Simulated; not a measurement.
**Ba_Sr in SrO (Fm-3m), charge +1**

One charge state (+1) of a substitutional impurity in SrO (Fm-3m), run in a cell of 54 host atoms with 1 Sr taken out and 1 Ba put in.

Method: plane-wave PAW DFT, r2SCAN; relaxation and single points of a defect supercell at fixed charge in a uniform background.

## Step 1: The structure

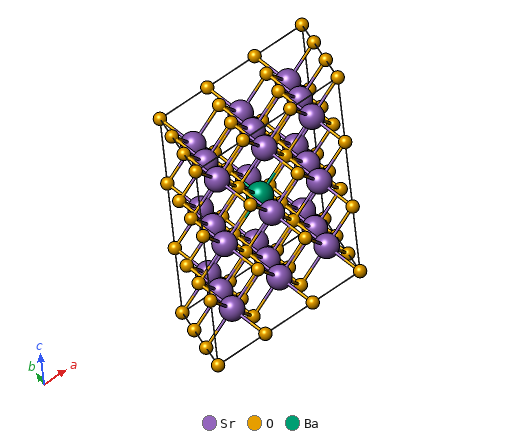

The cell as given, slightly off an axis (strontium purple, oxygen orange, barium teal). Bonds to atoms that aren't drawn are left out. Some periodic images of atoms are drawn too.

The cell holds 54 atoms: 26 Sr, 27 O and 1 Ba. Cell: a = 10.947 Å, b = 10.947 Å, c = 10.947 Å, α = 60.0°, β = 60.0°, γ = 60.0°. It derives from SrO (space group Fm-3m). Nearest the centre at fractional (0.500, 0.500, 0.500): Ba27 at 0.00 Å, O30 at 2.58 Å, O36 at 2.58 Å, O52 at 2.58 Å, O48 at 2.58 Å, O46 at 2.58 Å, O34 at 2.58 Å, Sr11 at 3.65 Å. The cell carries charge +1.

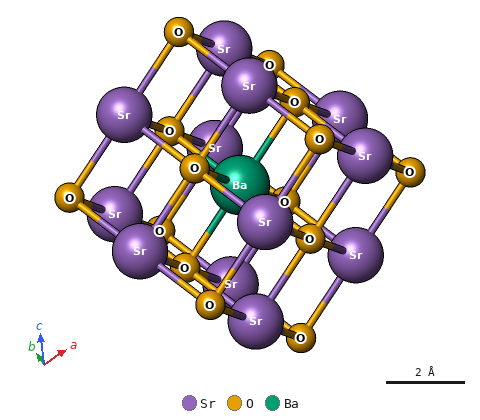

The atoms within 5 Å of the centre.

Known beforehand: the electronic dielectric constant, 3.86, and the static one, 21.43, computed on the host (DFPT, PBEsol, on the r2SCAN cell), and a cell off the functional's own equilibrium shifts the ionic part.

The cell's shortest repeat is 10.9 Å.

The run is spin-polarised, with the moment locked to 1 μB.

## Step 2: Relaxing the atoms, r2SCAN

Each atom starts 0.05 Å or so off its site in a random direction: a symmetric start keeps its symmetry, and would miss off-centre moves and Jahn–Teller distortions. Forces are taken at one point at (¼, ¼, ¼). The cell holds 1 electron fewer than the neutral one, with a uniform background that keeps it neutral on the whole. The electron count is odd, so at least one spin is unpaired; this run locks the moment at 1 μB.

Input file qp1_M1.relax/input.yaml:

```yaml
crystal:
  lattice:
    - [0.0, 7.74040792, 7.74040792]
    - [7.74040792, 0.0, 7.74040792]
    - [7.74040792, 7.74040792, 0.0]
  atoms:
    - { symbol: Sr, position: [0.16666667, 0.16666667, 0.16666667] }
    - { symbol: O, position: [0.0, 0.0, 0.0] }
    - { symbol: Sr, position: [0.16666667, 0.16666667, 0.5] }
    - { symbol: O, position: [0.0, 0.0, 0.33333333] }
    - { symbol: Sr, position: [0.16666667, 0.16666667, 0.83333333] }
    - { symbol: O, position: [0.0, 0.0, 0.66666667] }
    - { symbol: Sr, position: [0.16666667, 0.5, 0.16666667] }
    - { symbol: O, position: [0.0, 0.33333333, 0.0] }
    - { symbol: Sr, position: [0.16666667, 0.5, 0.5] }
    - { symbol: O, position: [0.0, 0.33333333, 0.33333333] }
    - { symbol: Sr, position: [0.16666667, 0.5, 0.83333333] }
    - { symbol: O, position: [0.0, 0.33333333, 0.66666667] }
    - { symbol: Sr, position: [0.16666667, 0.83333333, 0.16666667] }
    - { symbol: O, position: [0.0, 0.66666667, 0.0] }
    - { symbol: Sr, position: [0.16666667, 0.83333333, 0.5] }
    - { symbol: O, position: [0.0, 0.66666667, 0.33333333] }
    - { symbol: Sr, position: [0.16666667, 0.83333333, 0.83333333] }
    - { symbol: O, position: [0.0, 0.66666667, 0.66666667] }
    - { symbol: Sr, position: [0.5, 0.16666667, 0.16666667] }
    - { symbol: O, position: [0.33333333, 0.0, 0.0] }
    - { symbol: Sr, position: [0.5, 0.16666667, 0.5] }
    - { symbol: O, position: [0.33333333, 0.0, 0.33333333] }
    - { symbol: Sr, position: [0.5, 0.16666667, 0.83333333] }
    - { symbol: O, position: [0.33333333, 0.0, 0.66666667] }
    - { symbol: Sr, position: [0.5, 0.5, 0.16666667] }
    - { symbol: O, position: [0.33333333, 0.33333333, 0.0] }
    - { symbol: Ba, position: [0.5, 0.5, 0.5] }
    - { symbol: O, position: [0.33333333, 0.33333333, 0.33333333] }
    - { symbol: Sr, position: [0.5, 0.5, 0.83333333] }
    - { symbol: O, position: [0.33333333, 0.33333333, 0.66666667] }
    - { symbol: Sr, position: [0.5, 0.83333333, 0.16666667] }
    - { symbol: O, position: [0.33333333, 0.66666667, 0.0] }
    - { symbol: Sr, position: [0.5, 0.83333333, 0.5] }
    - { symbol: O, position: [0.33333333, 0.66666667, 0.33333333] }
    - { symbol: Sr, position: [0.5, 0.83333333, 0.83333333] }
    - { symbol: O, position: [0.33333333, 0.66666667, 0.66666667] }
    - { symbol: Sr, position: [0.83333333, 0.16666667, 0.16666667] }
    - { symbol: O, position: [0.66666667, 0.0, 0.0] }
    - { symbol: Sr, position: [0.83333333, 0.16666667, 0.5] }
    - { symbol: O, position: [0.66666667, 0.0, 0.33333333] }
    - { symbol: Sr, position: [0.83333333, 0.16666667, 0.83333333] }
    - { symbol: O, position: [0.66666667, 0.0, 0.66666667] }
    - { symbol: Sr, position: [0.83333333, 0.5, 0.16666667] }
    - { symbol: O, position: [0.66666667, 0.33333333, 0.0] }
    - { symbol: Sr, position: [0.83333333, 0.5, 0.5] }
    - { symbol: O, position: [0.66666667, 0.33333333, 0.33333333] }
    - { symbol: Sr, position: [0.83333333, 0.5, 0.83333333] }
    - { symbol: O, position: [0.66666667, 0.33333333, 0.66666667] }
    - { symbol: Sr, position: [0.83333333, 0.83333333, 0.16666667] }
    - { symbol: O, position: [0.66666667, 0.66666667, 0.0] }
    - { symbol: Sr, position: [0.83333333, 0.83333333, 0.5] }
    - { symbol: O, position: [0.66666667, 0.66666667, 0.33333333] }
    - { symbol: Sr, position: [0.83333333, 0.83333333, 0.83333333] }
    - { symbol: O, position: [0.66666667, 0.66666667, 0.66666667] }
  host:
    repeats: [3, 3, 3]
    atoms:
      - { symbol: Sr, position: [0.5, 0.5, 0.5] }
      - { symbol: O, position: [0.0, 0.0, 0.0] }
total_charge: 1
basis:
  ecutwfc: 500
  xc_grid: 2
hamiltonian:
  xc: r2scan
  pseudopotentials: { kind: paw, paw: { folder: soft_1 } }
kpoints:
  mp_grid: { grid: [1, 1, 1], shift: [0.25, 0.25, 0.25] }
magnetization:
  spin_polarized: true
  initial_magnetization: 1
  spin_locking: { lock_magnetization: hard }
scf:
  occupations: { method: fixed }
  max_iter: 80
output:
  forces: true
  charged_corrections:
    epsilon: 3.86
    static_epsilon: 21.43
    defect_position: [0.5, 0.5, 0.5]
relax:
  f_tol: 0.02
  max_steps: 80
  random_displacement: { amplitude: 0.05, seed: 2258 }
checkpoint:
  write: "../qp1_M1.relax.run"
  compress: false
  write_wavefunctions: true
  write_every: 100000
```

Command:

```bash
dft run input.yaml --threads 4 --pin off --max-ram 15073MiB --backend cpu --events-out ev --progress --plain --runs-dir out
```

Numbers of over 12 decimals in the logs are rounded to 6 here.

Output:

```text
[... repeated set-up lines and file paths are left out, and long positions are rounded to six places ...]
Warning: This run holds its total moment fixed (magnetization.spin_locking.lock_magnetization: hard) and mixes its density by anderson or broyden (scf.mixing.algorithm, typed or taken by auto). [...]
Engine: dft, aarch64-unknown-linux-gnu
Pseudopotentials: kind: paw
Pseudopotential: Sr, paw, valence charge 10, recommended cutoff 500 eV (meta_gga), soft_1/Sr.paw
Pseudopotential: O, paw, valence charge 6, recommended cutoff 500 eV (meta_gga), soft_1/O.paw
Pseudopotential: Ba, paw, valence charge 10, recommended cutoff 500 eV (meta_gga), soft_1/Ba.paw
Functional definition: r2SCAN
  parameter k0 = 0.174
  parameter k1 = 0.065
  parameter a1 = 4.9479
  exchange = r2scan_x(k0 = k0, k1 = k1, a1 = a1)
  correlation = r2scan_c
Crystal: 54 atoms, lattice volume = 927.516 Å³
Basis set: ecut = 500 eV, 23505 PW (Γ), exchange–correlation on 160×160×160 points (8 copies of the dense FFT grid, shifted against one another)
Bands: 270, of which v1, the nominal top of the filled ones, is band 216 counted from 1 (215 counted from 0)
Symmetry: 1 space group operations
k-points: 1
Non-local potential: Sr, projectors of the file, l = 0: 3, l = 1: 2, l = 2: 2
Non-local potential: O, projectors of the file, l = 0: 2, l = 1: 2, l = 2: 1
Non-local potential: Ba, projectors of the file, l = 0: 3, l = 1: 2, l = 2: 2, l = 3: 2
PAW form: soft (Blöchl's): semilocal exchange-correlation on the pseudo side does not see the compensation charge
PAW frozen core: Sr, regenerated for the run's functional (the file was generated under x = pbe(κ = 0.804, μ = 0.219515), c = pbe(β = 0.066725))
PAW frozen core: O, regenerated for the run's functional (the file was generated under x = pbe(κ = 0.804, μ = 0.219515), c = pbe(β = 0.066725))
PAW frozen core: Ba, regenerated for the run's functional (the file was generated under x = pbe(κ = 0.804, μ = 0.219515), c = pbe(β = 0.066725))
PAW one-centre angular grid: Sr, 302 points (default); XC on 160 Gauss nodes
PAW one-centre angular grid: O, 302 points (default); XC on 160 Gauss nodes
PAW one-centre angular grid: Ba, 302 points (default); XC on 160 Gauss nodes
Initial density: superposition of atomic densities (chi_scale 0.1, normalization cell, long waves kept (reshape's long-wave potential 0.04 eV rms))
Starting moments: Σ|m| = 1 μB on 54 of 54 sites
Initial wavefunctions: pseudopotential atomic-orbital guess
Functional: x = r2scan, c = r2scan; τ floored in thin density (d = 2e-4 eV/Å³)
SCF iter   1: F=—  HF=-113846.902038 eV  |F-HF|=—  |Δ(HF+E_count)|=         —  Δρ=3.74e-2 (↑3.51e-2 ↓3.74e-2)  dr2=4.01e1  dr2_τ=4.61e-1  dr2_m=8.81e-2  M=1.000 μB ∫|m|=1.075 μB  β_m=1.20  ethr=3.10e-3  ⟨swp⟩=12.0  Hψ=3104  notcnv=0  defer=108
preconditioner: auto → Resta (q_TF=auto, 2.401 Å⁻¹)  ε∞=3.2  [insulator: Δε(μ)=0.026 eV  Ē_g=16.056 eV  n_scr=180 (ndim 8)  ℏωp=23.7 eV  f_vac=0.000  ε∞_Penn≈3.2]
spin=Collinear: Resta preconditioning applied to the charge; magnetization (m = ρ↑ − ρ↓) channel mixes plain (no charge-response kernel on spin).
SCF iter   2: F=—  HF=-113844.702820 eV  |F-HF|=—  |Δ(HF+E_count)|=    2.20e0  Δρ=1.61e-2 (↑1.60e-2 ↓1.61e-2)  dr2=1.01e1  dr2_τ=1.63e-1  dr2_m=9.59e-3  M=1.000 μB ∫|m|=1.244 μB  β_m=1.20  ethr=3.10e-3  ⟨swp⟩=5.5  Hψ=953  notcnv=0  defer=102  κ⁻¹=1.0e0(r=1)
SCF iter   3: F=—  HF=-113845.213501 eV  |F-HF|=—  |Δ(HF+E_count)|=   5.11e-1  Δρ=1.62e-2 (↑1.02e-2 ↓1.62e-2)  dr2=6.62e0  dr2_τ=6.85e-2  dr2_m=3.37e-1  M=1.000 μB ∫|m|=1.383 μB  β_m=1.20  ethr=2.34e-3  ⟨swp⟩=2.0  Hψ=447  notcnv=0  defer=102  κ⁻¹=1.5e-1(r=2)
SCF iter   4: F=—  HF=-113845.683310 eV  |F-HF|=—  |Δ(HF+E_count)|=   4.70e-1  Δρ=1.61e-2 (↑8.68e-3 ↓1.61e-2)  dr2=5.25e0  dr2_τ=7.32e-2  dr2_m=4.52e-1  M=1.000 μB ∫|m|=1.383 μB  β_m=1.20  ethr=1.54e-3  ⟨swp⟩=2.0  Hψ=633  notcnv=0  defer=102  κ⁻¹=8.5e-2(r=3)
SCF iter   5: F=—  HF=-113846.132624 eV  |F-HF|=—  |Δ(HF+E_count)|=   4.49e-1  Δρ=1.35e-2 (↑6.68e-3 ↓1.35e-2)  dr2=3.06e0  dr2_τ=6.45e-2  dr2_m=3.86e-1  M=1.000 μB ∫|m|=1.370 μB  β_m=1.20  ethr=1.22e-3  ⟨swp⟩=3.0  Hψ=771  notcnv=0  defer=102  κ⁻¹=5.9e-2(r=4)
SCF iter   6: F=—  HF=-113846.505029 eV  |F-HF|=—  |Δ(HF+E_count)|=   3.72e-1  Δρ=1.12e-2 (↑3.84e-3 ↓1.12e-2)  dr2=1.95e0  dr2_τ=3.39e-2  dr2_m=2.46e-1  M=1.000 μB ∫|m|=1.432 μB  β_m=1.20  ethr=7.11e-4  ⟨swp⟩=2.5  Hψ=704  notcnv=0  defer=104  κ⁻¹=2.4e-2(r=5)
SCF iter   7: F=—  HF=-113846.478714 eV  |F-HF|=—  |Δ(HF+E_count)|=   2.63e-2  Δρ=8.38e-3 (↑2.84e-3 ↓8.38e-3)  dr2=1.09e0  dr2_τ=1.81e-2  dr2_m=1.41e-1  M=1.000 μB ∫|m|=1.362 μB  β_m=1.20  ethr=4.53e-4  ⟨swp⟩=1.5  Hψ=443  notcnv=0  defer=102  κ⁻¹=9.5e-3(r=6)
SCF iter   8: F=—  HF=-113846.546597 eV  |F-HF|=—  |Δ(HF+E_count)|=   6.79e-2  Δρ=1.31e-2 (↑1.61e-3 ↓1.31e-2)  dr2=2.28e0  dr2_τ=3.74e-2  dr2_m=3.64e-1  M=1.000 μB ∫|m|=1.379 μB  β_m=1.20  ethr=2.53e-4  ⟨swp⟩=5.0  Hψ=526  notcnv=0  defer=105  κ⁻¹=3.9e-3(r=7)
SCF iter   9: F=—  HF=-113846.497966 eV  |F-HF|=—  |Δ(HF+E_count)|=   4.86e-2  Δρ=8.05e-3 (↑1.19e-3 ↓8.05e-3)  dr2=8.82e-1  dr2_τ=1.27e-2  dr2_m=1.33e-1  M=1.000 μB ∫|m|=1.315 μB  β_m=1.20  ethr=2.53e-4  ⟨swp⟩=2.0  Hψ=507  notcnv=0  defer=105  κ⁻¹=3.8e-3(r=8)
SCF iter  10: F=—  HF=-113846.495828 eV  |F-HF|=—  |Δ(HF+E_count)|=   2.14e-3  Δρ=7.80e-3 (↑1.18e-3 ↓7.80e-3)  dr2=8.50e-1  dr2_τ=1.18e-2  dr2_m=1.23e-1  M=1.000 μB ∫|m|=1.307 μB  β_m=1.20  ethr=2.05e-4  ⟨swp⟩=1.0  Hψ=440  notcnv=0  defer=102  κ⁻¹=1.2e-4(r=8)
SCF iter  11: F=—  HF=-113846.486594 eV  |F-HF|=—  |Δ(HF+E_count)|=   9.23e-3  Δρ=4.26e-3 (↑1.05e-3 ↓4.26e-3)  dr2=2.41e-1  dr2_τ=4.19e-3  dr2_m=3.76e-2  M=1.000 μB ∫|m|=1.235 μB  β_m=1.20  ethr=1.97e-4  ⟨swp⟩=1.0  Hψ=440  notcnv=0  defer=102  κ⁻¹=1.1e-4(r=8)
SCF iter  12: F=—  HF=-113846.494622 eV  |F-HF|=—  |Δ(HF+E_count)|=   8.03e-3  Δρ=4.80e-3 (↑7.05e-4 ↓4.80e-3)  dr2=3.28e-1  dr2_τ=4.71e-3  dr2_m=4.75e-2  M=1.000 μB ∫|m|=1.254 μB  β_m=1.20  ethr=5.59e-5  ⟨swp⟩=5.5  Hψ=454  notcnv=0  defer=105  κ⁻¹=1.2e-4(r=8)
SCF iter  13: F=—  HF=-113846.497059 eV  |F-HF|=—  |Δ(HF+E_count)|=   2.44e-3  Δρ=8.19e-3 (↑6.57e-4 ↓8.19e-3)  dr2=8.96e-1  dr2_τ=1.39e-2  dr2_m=1.42e-1  M=1.000 μB ∫|m|=1.272 μB  β_m=1.20  ethr=5.59e-5  ⟨swp⟩=1.0  Hψ=440  notcnv=0  defer=104  κ⁻¹=2.2e-4(r=8)
SCF iter  14: F=—  HF=-113846.491573 eV  |F-HF|=—  |Δ(HF+E_count)|=   5.49e-3  Δρ=3.73e-3 (↑6.38e-4 ↓3.73e-3)  dr2=1.77e-1  dr2_τ=2.76e-3  dr2_m=2.74e-2  M=1.000 μB ∫|m|=1.234 μB  β_m=1.20  ethr=5.59e-5  ⟨swp⟩=1.0  Hψ=440  notcnv=0  defer=104  κ⁻¹=2.0e-4(r=8)
[...]
SCF iter  11: F=—  HF=-113847.111566 eV  |F-HF|=—  |Δ(HF+E_count)|=   9.15e-8  Δρ=2.07e-6 (↑1.53e-6 ↓2.07e-6)  dr2=9.60e-8  dr2_τ=1.90e-9  dr2_m=4.34e-9  M=1.000 μB ∫|m|=1.242 μB  β_m=1.20  ethr=2.32e-11  ⟨swp⟩=3.0  Hψ=1791  notcnv=0  κ⁻¹=1.6e-5(r=8)
SCF iter  12: F=—  HF=-113847.111566 eV  |F-HF|=—  |Δ(HF+E_count)|=   1.78e-8  Δρ=5.17e-6 (↑7.83e-7 ↓5.17e-6)  dr2=3.61e-7  dr2_τ=5.28e-9  dr2_m=5.02e-8  M=1.000 μB ∫|m|=1.242 μB  β_m=1.20  ethr=2.23e-11  ⟨swp⟩=3.0  Hψ=1409  notcnv=0  κ⁻¹=9.7e-6(r=8)
SCF iter  13: F=—  HF=-113847.111566 eV  |F-HF|=—  |Δ(HF+E_count)|=  6.11e-10  Δρ=2.37e-6 (↑4.58e-7 ↓2.37e-6)  dr2=7.24e-8  dr2_τ=1.05e-9  dr2_m=1.04e-8  M=1.000 μB ∫|m|=1.242 μB  β_m=1.20  ethr=2.23e-11  ⟨swp⟩=2.0  Hψ=1431  notcnv=0  κ⁻¹=2.7e-6(r=8)
SCF iter  14: F=—  HF=-113847.111566 eV  |F-HF|=—  |Δ(HF+E_count)|=  7.57e-10  Δρ=1.37e-6 (↑3.27e-7 ↓1.37e-6)  dr2=2.44e-8  dr2_τ=3.46e-10  dr2_m=3.43e-9  M=1.000 μB ∫|m|=1.242 μB  β_m=1.20  ethr=1.68e-11  ⟨swp⟩=2.5  Hψ=990  notcnv=0  κ⁻¹=3.0e-6(r=8)
SCF iter  15: F=—  HF=-113847.111566 eV  |F-HF|=—  |Δ(HF+E_count)|=  9.02e-10  Δρ=6.45e-7 (↑1.91e-7 ↓6.45e-7)  dr2=5.13e-9  dr2_τ=7.52e-11  dr2_m=7.25e-10  M=1.000 μB ∫|m|=1.242 μB  β_m=1.20  ethr=5.65e-12  ⟨swp⟩=2.5  Hψ=1047  notcnv=0  κ⁻¹=6.5e-7(r=8)
SCF iter  16: F=-113847.111566 eV  HF=-113847.111566 eV  |F-HF|=4.66e-10  |Δ(HF+E_count)|=  1.16e-10  Δρ=3.25e-7 (↑1.37e-7 ↓3.25e-7)  dr2=1.21e-9  dr2_τ=1.84e-11  dr2_m=1.67e-10  M=1.000 μB ∫|m|=1.242 μB  ethr=1.19e-12  ⟨swp⟩=2.0  Hψ=952  notcnv=0
SCF 7 converged in 16 iterations: F = -113847.111566 eV  dr2 = 1.21e-9
relax step   7: F+E_penalty+E_count = -113847.11156593 eV  Δ(F+E_penalty+E_count) = -1.972e-4 eV  max|allowed force component| = 3.356e-3 eV/Å  Δτ_max = 0.0026 Å  (16 SCF iters, accepted)
NSCF: frozen V_eff on 1 k-points
the band table was solved once a step of the walk had ended and its energy, with any forces and stress, was formed, with the checks that follow a solve (2802 applications of the Hamiltonian). They found nothing against the state; [...]
iter 1 solved again at ethr=1.00e-12 eV; its pass at ethr=3.10e-3 eV (dr2=1.55e-9 eV) is discarded
SCF iter   1: F=—  HF=-113847.111566 eV  |F-HF|=—  |Δ(HF+E_count)|=         —  Δρ=3.25e-7 (↑1.36e-7 ↓3.25e-7)  dr2=1.20e-9  dr2_τ=1.83e-11  dr2_m=1.68e-10  M=1.000 μB ∫|m|=1.242 μB  β_m=1.20  ethr=1.00e-12  ⟨swp⟩=2.0  Hψ=1918  notcnv=0
SCF iter   2: F=-113847.111566 eV  HF=-113847.111566 eV  |F-HF|=1.75e-10  |Δ(HF+E_count)|=  1.46e-11  Δρ=2.70e-7 (↑1.28e-7 ↓2.70e-7)  dr2=7.34e-10  dr2_τ=1.88e-11  dr2_m=1.41e-10  M=1.000 μB ∫|m|=1.242 μB  ethr=1.00e-12  ⟨swp⟩=2.0  Hψ=810  notcnv=0
SCF 8 converged in 2 iterations: F = -113847.111566 eV  dr2 = 7.34e-10
NSCF: frozen V_eff on 1 k-points
the band table was solved once a step of the walk had ended and its energy, with any forces and stress, was formed, with the checks that follow a solve (1908 applications of the Hamiltonian). They found nothing against the state; [...]
SCF converged after 2 iterations
Stability not checked: this state was not tested for a lower state beside it, because the mixer in use, unlike msr1, does not test its closes by its own steps (another_mixer; see scf.mixing.algorithm and scf.lower_state_search)
Magnetization: 1.0000 μB (216.0000 up, 215.0000 down)
Absolute magnetization: 1.2405 μB (∫|ρ↑−ρ↓|, with the PAW one-centre terms)
Spin contamination: 0.0023 ħ² per cell (⟨S²⟩ above its minimum at these occupations)
Per-site moments (μB) at R_I (Å): [(-0.0006623, 1.064352), (0.106449, 1.061462), (-0.000687696, 1.064276), [... 51 left out ...]
Free energy (F): -113847.111566 eV
Harris-Foulkes:  -113847.111566 eV  (|F-HF|=1.75e-10)
Internal energy: -113847.111566 eV  (E = F + TS)
E sigma→0 (E₀):  -113847.111566 eV
Fermi energy:    7.549385 (↑ 7.513203, ↓ 7.549385) eV
--- Per-component energies (eV) ---
  E_band       = -1837.498062
  E_kinetic    = 10866.419171
  E_local      = -23566.974131  (includes V_loc(G=0)·N_el)
  E_nonlocal   = 7533.667400
  E_hartree    = 6341.502829
  E_xc         = -6438.202906
  E_vxc        = -7403.352963  (∫ρ·V_xc dr)
  E_paw        = -80171.862859  (= ΣΔE_a)
  E_vpaw       = -2374.681865  (= ΣTr[D̂ρ^β])
  E_aug_tail   = 0.007511  (compensation charges beyond the density's cutoff)
  E_vtau       = 424.411101  (kinetic-family band-sum trace: ∫τ·v_τ [+ j·A + Jᵃ·Aᵃ] dr)
  E_ewald      = -28407.079648
  E_core_change = -4.588933  (= ΣΔE_core)
  E_smearing   = -0.000000  (= −TS)
  E_closure    = 0.000000  (closes the sum)
  E_deformation_potential = 18.756703  (in the stress; not in F)
  Σ components = -113847.111566   (vs F -113847.111566, Δ=0.00e0)
--- Forces (eV/Å), atoms counted from 1 ---
  atom   1  Sr     0.00017998    -0.00065520    -0.00101457
  atom   2  O     -0.00081884    -0.00012932     0.00078956
  [... 6 atoms left out ...]
  atom   9  Sr     0.00330687    -0.00076579    -0.00192762
  [... 1 atom left out ...]
  atom  11  Sr    -0.00053258    -0.00199279    -0.00135905
  [... 3 atoms left out ...]
  atom  15  Sr     0.00058309    -0.00145921    -0.00338269
  [... 11 atoms left out ...]
  atom  27  Ba     0.00171914    -0.00066501     0.00015934
  [... 2 atoms left out ...]
  atom  30  O     -0.00127530     0.00028342    -0.00271427
  [... 3 atoms left out ...]
  atom  34  O     -0.00087820    -0.00116710     0.00126905
  [... 1 atom left out ...]
  atom  36  O     -0.00212548    -0.00034169    -0.00021281
  [... 9 atoms left out ...]
  atom  46  O     -0.00006493     0.00064941    -0.00137090
  [... 1 atom left out ...]
  atom  48  O      0.00028363     0.00155332    -0.00090306
  [... 3 atoms left out ...]
  atom  52  O      0.00082118    -0.00010834     0.00320932
  [... 2 atoms left out ...]
  max |Σ_I F_I| component: 3.47e-3 eV/Å
--- Charged-cell corrections in eV (Makov–Payne, q = +1.000 e, ε = 21.430) ---
  F (periodic)     = -113847.111566  (uncorrected; the corrections below are reported, never added to it)
  E_corr1          = +0.099502  (monopole, q²α_M/2εL)
  F Makov-Payne    = -113847.012064  (F + E_corr1; no measured alignment; for a localised charge, not one spread in a band: unchecked)
  no potential alignment in this run, which stands beside a crystal: run the host's input off dft write-host-input, and read the two finished runs by dft place-levels (neither reads a slab, a wire or a sheet, whose cell leaves a vacuum)
--- Band table (eV) ---
  k-point 0 ↑: bands = ["-25.7007", "-25.6508", "-25.6350", "-25.6257", [... 262 left out ...] "15.6437", "15.6607", "15.6629", "15.7309"]
  k-point 0 ↓: bands = ["-25.7018", "-25.6521", "-25.6365", "-25.6269", [... 262 left out ...] "15.6518", "15.6722", "15.6749", "15.7401"]
--- Relaxed structure (7 steps of the walk, 6 accepted, 0 SCFs on fresh bases) ---
  F+E_penalty+E_count = -113847.11156593 eV   max|allowed force component| = 3.356e-3 eV/Å
  atoms:
    - { symbol: Sr, position: [0.166480, 0.166475, 0.166361] }
    - { symbol: O, position: [-0.000325, -0.000157, -0.000211] }
    [... 6 atoms left out ...]
    - { symbol: Sr, position: [0.163713, 0.500012, 0.499890] }
    [... 1 atom left out ...]
    - { symbol: Sr, position: [0.163669, 0.499756, 0.835613] }
    [... 3 atoms left out ...]
    - { symbol: Sr, position: [0.163686, 0.835688, 0.499642] }
    [... 11 atoms left out ...]
    - { symbol: Ba, position: [0.499699, 0.499808, 0.499726] }
    [... 2 atoms left out ...]
    - { symbol: O, position: [0.327703, 0.328795, 0.671430] }
    [... 3 atoms left out ...]
    - { symbol: O, position: [0.327648, 0.671510, 0.328702] }
    [... 1 atom left out ...]
    - { symbol: O, position: [0.327707, 0.671374, 0.671289] }
    [... 9 atoms left out ...]
    - { symbol: O, position: [0.671637, 0.328352, 0.328201] }
    [... 1 atom left out ...]
    - { symbol: O, position: [0.671691, 0.328137, 0.670809] }
    [... 3 atoms left out ...]
    - { symbol: O, position: [0.671655, 0.670864, 0.328063] }
    [... 2 atoms left out ...]
```

Elapsed: 9.8 min, on 4 threads of Arm Neoverse V1, shared host; peak memory 3.9 GiB.

[end of part 1 of 2]

[Logs are printed without paths, hosts, clocks, repeated set-up lines and the standing remarks that a program may print on its own settings, such as how far it seeks lower states.]

[Hosts, paths, dates, database ids (printed as entryN), source tags and the programs' standing remarks are cut or masked in the printed files.]

[A defect's name tells the site on which it was built; relaxed atoms can leave that site.]

[For some hosts the program warned that the k-mesh of the response run may be too coarse for force constants and the static dielectric constant; such warnings are not shown here.]
